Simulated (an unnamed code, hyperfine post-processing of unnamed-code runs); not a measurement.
# Cs2NaCrF6: isotropic lines and sites in a paramagnetic 23Na spectrum

Calculated values: DFT, PBEsol+U, plane-wave PAW, default files (PAW set soft_2), collinear spin, scalar-relativistic (unnamed code), contact and point-dipole shifts scaled to 298 K with Θ = 0 K (a pure Curie law); spin-only moments, above the ordering temperature.

```xyz
20
Lattice="3.1215 1.8022 10.0000 -3.1215 1.8022 10.0000 0.0000 -3.6044 10.0000" Properties=species:S:1:pos:R:3 pbc="T T T"
Cs    0.0000    0.0000   26.1578
Cs    0.0000    0.0000    3.8422
Cs    0.0000    0.0000   21.5382
Cs    0.0000    0.0000    8.4618
Cr    0.0000    0.0000    0.0000
Cr    0.0000    0.0000   15.0000
Na    0.0000    0.0000   17.9142
Na    0.0000    0.0000   12.0858
F     0.0000   -2.0168   11.0913
F     1.7466    1.0084   11.0913
F    -1.7466    1.0084   11.0913
F    -1.7466   -1.0084   18.9087
F     0.0000    2.0168   18.9087
F     1.7466   -1.0084   18.9087
F     0.0000   -1.5396   16.1495
F     1.3333    0.7698   16.1495
F    -1.3333    0.7698   16.1495
F    -1.3333   -0.7698   13.8505
F     0.0000    1.5396   13.8505
F     1.3333   -0.7698   13.8505
```

23Na MAS at 11.7 T (131.8 MHz), 62.5 kHz, 298 K; contact and dipolar shift alone, no orbital or quadrupolar part; lines under 1.5 % of the strongest are left out. Lines of the NMR spectrum (strongest = 100):

```csv
position (ppm),intensity
-1024.5,20
-550.5,100
-76.4,13
397.6,4.5
```

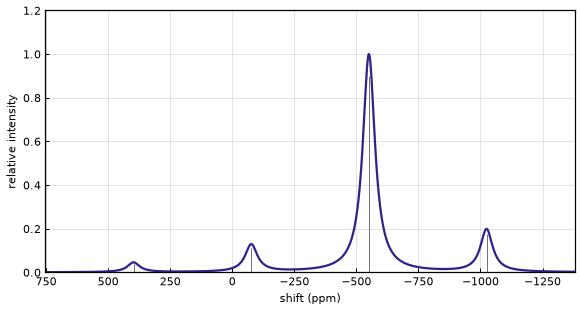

The NMR spectrum, broadened with Lorentzians of width 59 ppm; bars mark the lines.

**Question.** Which lines are isotropic ones rather than spinning sidebands, and which Na atoms give them?

Sidebands are spaced by 474 ppm (the spinning rate over the resonance of 131.8 MHz). An isotropic line need not be the tallest: it is the area-weighted centre of its own family of sidebands, and the one that stays put when the rate is changed. Isotropic shifts: -550 ppm for atom 7 and the 1 atom equivalent to it (4 Cr through links of 86° (3) and 172° (3)), reduced anisotropy 699 ppm.

Cost of the run (unnamed code, SCF and fields at the nuclei, PBEsol+U, spin-polarised, Cs2NaCrF6, 20 atoms, k-mesh 4×4×4, cutoff 420 eV): 35 s of wall time on 4 threads of Arm Neoverse V1, shared host.

[Logs are printed without paths, hosts, clocks, repeated set-up lines and the standing remarks that a program may print on its own settings, such as how far it seeks lower states.]

[Hosts, paths, dates, database ids (printed as entryN), source tags and the programs' standing remarks are cut or masked in the printed files.]
